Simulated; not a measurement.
# Structure of AlPt

AlPt (space group P2₁3, No. 198); a = 4.867 Å. The picture shows the structure after relaxing cell and atoms with PBEsol.

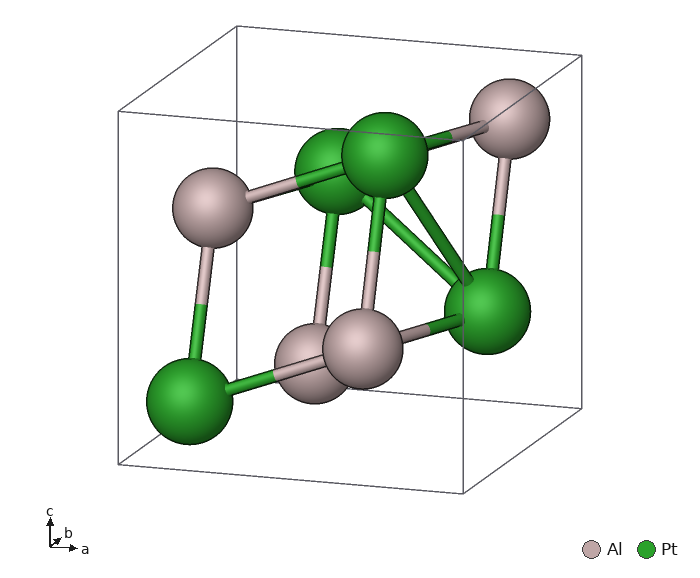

The frame is the conventional cell.

Each Al has seven Pt neighbours, 2.60–2.61 Å away. Around each Pt lie seven Al and six Pt, seven at 2.60–2.61 Å and six at 3.01 Å.

With 4 formula units in a cell of 115.3 Å³ the density is 12.79 g/cm³.

Cost of the run (cell relaxation, PBEsol, AlPt, 8 atoms, k-mesh 6×6×6, cutoff 1142.9 eV): 29 s of wall time on 8 threads of Arm Neoverse V2, shared host.
